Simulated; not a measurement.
# Neighbours in LaAg, shell by shell

LaAg, cubic, space group Pm3̄m (No. 221), a = 3.754 Å. Cell and atoms were relaxed with PBEsol.

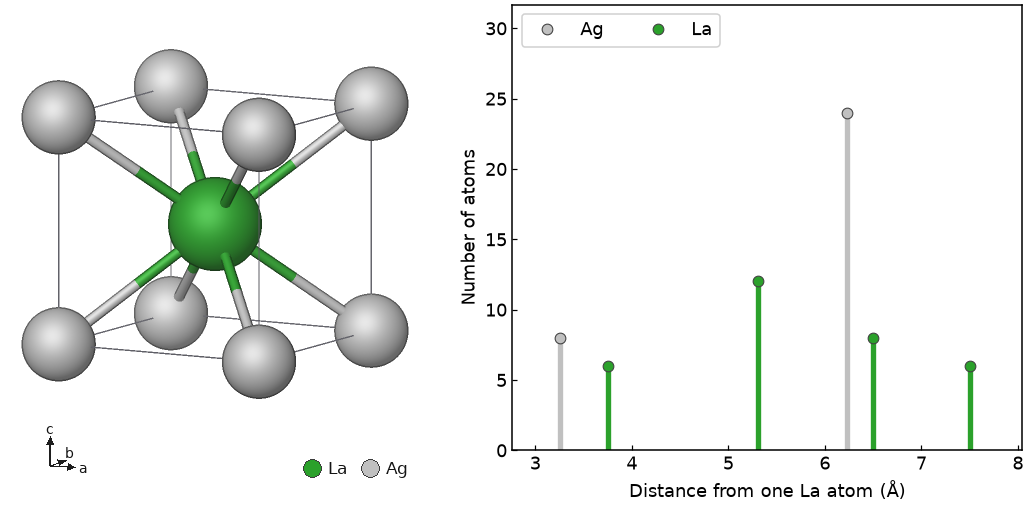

Counting outward from one La, the atoms come in shells: 8 Ag at 3.25 Å, 6 La at 3.75 Å, 12 La at 5.31 Å and 24 Ag at 6.23 Å. These are the distances at which a pair distribution function of the crystal peaks. The nearest other La atoms lie 3.75 Å away, 1.15 times as far as the first shell.

| distance (Å) | element | atoms |
| --- | --- | --- |
| 3.251 | Ag | 8 |
| 3.754 | La | 6 |
| 5.309 | La | 12 |
| 6.225 | Ag | 24 |
| 6.502 | La | 8 |
| 7.508 | La | 6 |

The run says nothing on whether this crystal structure is the stable one.

Run time: 23 s on 1 thread of Arm Neoverse V2, shared host (cell relaxation, PBEsol, LaAg, 2 atoms, k-mesh 10×10×10, cutoff 420 eV).
